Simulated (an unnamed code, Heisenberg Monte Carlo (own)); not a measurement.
**KVF3: checking a spin model with pencil and paper**

Given the computed couplings of KVF3, work out by hand what they imply, and check the program's own numbers.

Program: the unnamed code. Level of theory: r²SCAN with U = 1.6 eV on V d; plane-wave spin-polarised DFT, collinear, default PAW files, exchange couplings from one run's states. Results are calculated unless marked as measured.

In doubt: couplings from runs with rigid moments are approximate, which bears on exchange couplings and what follows from them.

## (1) Set-up

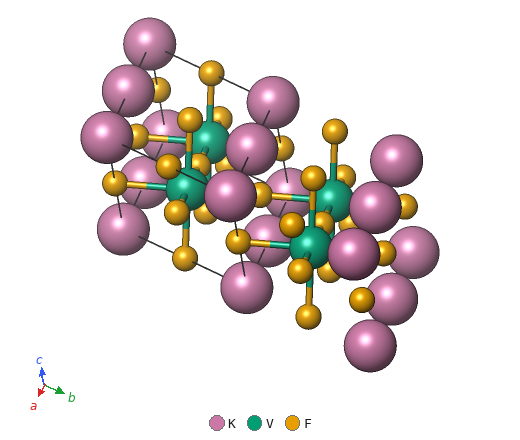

Start, viewed slightly off an axis; potassium pink, vanadium teal, fluorine orange. 1×2×1 cells are drawn. Some periodic images of atoms are drawn too.

## (2) The couplings

Contents of input.yaml:

```yaml
crystal:
  lattice:
    - [8.262, 0.0, 0.0]
    - [4.131, 4.131, 0.0]
    - [4.131, 0.0, 4.131]
  atoms:
    - { symbol: K, position: [0.0, 0.0, 0.0] }
    - { symbol: K, position: [0.5, 0.0, 0.0] }
    - { symbol: V, position: [0.75, 0.5, 0.5], spin: 2.3 }
    - { symbol: V, position: [0.25, 0.5, 0.5], spin: -2.3 }
    - { symbol: F, position: [0.0, 0.5, 0.0] }
    - { symbol: F, position: [0.5, 0.5, 0.0] }
    - { symbol: F, position: [0.5, 0.5, 0.5] }
    - { symbol: F, position: [0.0, 0.5, 0.5] }
    - { symbol: F, position: [0.0, 0.0, 0.5] }
    - { symbol: F, position: [0.5, 0.0, 0.5] }
magnetization:
  spin_polarized: true
kpoints:
  mp_grid: { grid: [4, 8, 8] }
  band_path:
    path:
      - [0.0, 0.0, 0.0]
      - [0.0, 0.5, 0.0]
      - [0.25, 0.625, 0.25]
      - [0.75, 0.75, 0.375]
      - [0.0, 0.0, 0.0]
      - [0.5, 0.5, 0.5]
      - [0.5, 0.75, 0.25]
    npoints: 11
hamiltonian:
  xc: r2scan
  hubbard:
    sites: [{ species: V, l: d, u_eff: 1.6, starting_ns: occupation_matrices }]
    projectors: ortho-atomic
scf:
  occupations: { method: fermi_dirac, width: 0.05 }
  lower_state_search: "off"
output:
  write_bands: true
  eigenstates:
    nscf_kmesh: { grid: [4, 8, 8] }
    top_band: c86
    exchange_couplings: { magnetic: [{ species: V }], moments: rigid }
checkpoint:
  read: ground.run
```

Started as:

```bash
> dft run input.yaml --threads 4 --pin off --max-ram 8192MiB --backend cpu --events-out ev --progress --plain --runs-dir out
```

Numbers of over 12 decimals in the logs are rounded to 6 here.

The log of the run:

```text
[...]
k-point 1 ↑: bands = [... 39 lower, 2.4175, 7.0931, 7.1213, 7.1213, 10.6148, 11.5606, 11.6890, 12.7093, ... 9 higher]
  k-point 2 ↑: bands = [... 39 lower, 2.4122, 7.1008, 7.1882, 7.1882, 11.2225, 11.5837, 11.9605, 12.7059, ... 9 higher]
  k-point 18 ↓: bands = [... 39 lower, 2.1408, 7.1839, 7.2057, 7.2057, 12.0625, 12.0625, 12.5487, 12.6731, ... 9 higher]
Occupation matrices written to <dir>
[key lines of the parts left out:]
SCF converged after 16 iterations
Magnetization: 0.0000 μB (43.0000 up, 43.0000 down)
Free energy (F): -13790.389487 eV
Fermi energy:    8.952461 eV
```

It took 60 s on 4 threads of Arm Neoverse V2, shared host; peak memory 1.6 GiB.

This run about the antiferromagnetic state, at rigid moments, gave the couplings below. The convention is E = −Σ J_ij e_i·e_j over ordered pairs of unit vectors, so every pair counts twice and J > 0 favours parallel moments. The V atoms that carry the moments see the same couplings, so one of them stands for all; s is +1 for neighbours whose moment is parallel in this state and −1 for opposed ones.

```csv
distance (Å),neighbours z,s,J (meV)
4.13,6,-1,-2.93
5.84,12,+1,0.00737
```

Shells beyond 5.84 Å are left out: from this cut on the running sum stays, over the next shells, within 2.5 % of the sum out to 10.1 Å, so closeness to the program's value is partly built in; the exercise shows the formula.

## (3) Mean-field temperature

Replace the neighbours of one spin by their thermal mean, ⟨e_j⟩ = s_j m ẑ. Since each pair enters the energy twice, the spin feels E = −h e_z with h = 2 J₀ m and J₀ = Σ z s J. A classical unit vector in this field has m = L(h/k_BT), and the Langevin function starts as L(x) ≈ x/3. A solution with m ≠ 0 first appears where 2 J₀/(3 k_BT) = 1.

| distance (Å) | z × s × J | term (meV) | running J₀ (meV) | 2 J₀/3k_B (K) |
| --- | --- | --- | --- | --- |
| 4.13 | 6 × (-1) × (-2.93) | 17.6 | 17.6 | 136 |
| 5.84 | 12 × (+1) × (0.00737) | 0.0884 | 17.7 | 137 |

With k_B = 0.08617 meV/K: T = 2 × 17.67 / (3 × 0.08617) = 137 K. The program, summing all shells, gives 137 K.

## (4) A check against total energies

The energy of a collinear order is −Σ z s J a spin, with the signs s of that order. Summed by program over every pair out to 10.1 Å, against the free energies of self-consistent runs at a smearing of 0.05 eV (meV a magnetic atom, above «antiferro q=(1/2,1/2,1/2) +−»; q in fractions of the reciprocal vectors of the smallest cell):

| typed order | from the couplings | self-consistent | largest moment (μB) |
| --- | --- | --- | --- |
| antiferro q=(0,1/2,1/2) +− | 11.8 | 10.9 | 2.26 |
| antiferro q=(0,0,1/2) +− | 23.5 | 21.9 | 2.26 |
| ferro + | 35.1 | 32.9 | 2.27 |

## (5) Results

| Property | Result |
| --- | --- |
| J₀ from the table | 17.7 meV |
| mean-field temperature by hand | 137 K |
| mean-field temperature of the program | 137 K |

**Reading.** The table gives J₀ = 17.7 meV and a mean-field temperature of 137 K, 0.0074 % from the program's value. Summed by distance, the neighbours at 4.13 Å support the order most, with 17.6 meV. The couplings miss the energies of the other orders by up to 8 %; leaving out the last 1 Å of pairs moves the sums by under 0.01 meV. Fluctuations lower the estimate: 90.5 K by Tyablikov, 93.8 K by Monte Carlo (own code), smoothed heat-capacity peak and 102 K by its susceptibility peak, against 137 K in mean field.

**Limits.** This exercise is set only for crystals whose listed pairs give the program's mean-field value within 4 %, so that agreement is no test of the method. Temperatures are for classical spins of fixed length. Couplings at rigid moments can miss size and sign. The cell is a database entry; whether it is the phase that this substance takes at low temperature was not checked, so the results belong to this structure alone. The program's own search for lower states was off in the run that this rests on.

[Logs and program files are shortened in this print: banners, set-up blocks, solver, clock and traceback lines can be left out without a mark of their own.]

[Logs are printed without paths, hosts, clocks, repeated set-up lines and the standing remarks that a program may print on its own settings, such as how far it seeks lower states.]

[Hosts, paths, dates, database ids (printed as entryN), source tags and the programs' standing remarks are cut or masked in the printed files.]

[Where a cell is said to come from a database of computed structures, the database is the Materials Project.]
